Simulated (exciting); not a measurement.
# X-ray absorption near the F K edge of LiF from the Bethe–Salpeter equation

Griceite (LiF) (space group Fm3̄m, No. 225), with a = 4.028 Å. The absorbing F atom has six Li at 2.01 Å as nearest neighbours. The all-electron program exciting solved the Bethe–Salpeter equation for the F K edge on LDA bands, with 9 empty bands on 6 × 6 × 6 k-points and a Lorentzian half width of 0.45 eV. The legend names which part of the interaction between the excited electron and the core hole is kept.

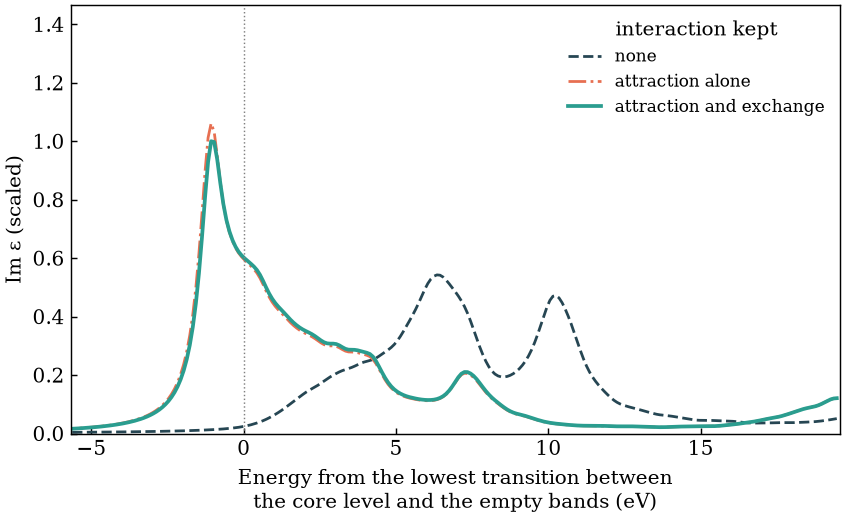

In the range drawn the curve without any interaction is highest at 6.4 eV, the one with the full interaction at −1.0 eV. Of the absorption drawn, the part below 3 eV rises from 10 to 65 %: the attraction between the electron and the hole moves weight down. The maximum at −1.0 eV lies under the onset: there the electron is bound to the core hole. On 216 k-points such energies aren't converged. Absolute edge energies aren't given, since Kohn–Sham levels miss them by far.

Unless a measurement is named, the values are calculated.

Wall times in the study that this comes from, which may hold more runs than are used here (exciting, LDA, LAPW, LiF, 2 atoms, k-mesh 6×6×6), on shared hosts:

| run | empty bands | hardware | runs | wall time |
| --- | --- | --- | --- | --- |
| SCF | – | 4 MPI ranks of Arm Neoverse V1 | 2 | 7.5 s each |
| core-level BSE | 9 | 4 MPI ranks of Arm Neoverse V1 | 1 | 6.5 min |
| independent-particle core spectrum, from stored matrix elements | 9 | 4 threads of Arm Neoverse V1 | 1 | 1.5 s |
| core-level BSE without exchange, from stored matrix elements | 9 | 4 threads of Arm Neoverse V1 | 1 | 36 s |

Each time is that of one step. Some steps read the files of earlier runs, which need not all be listed here.
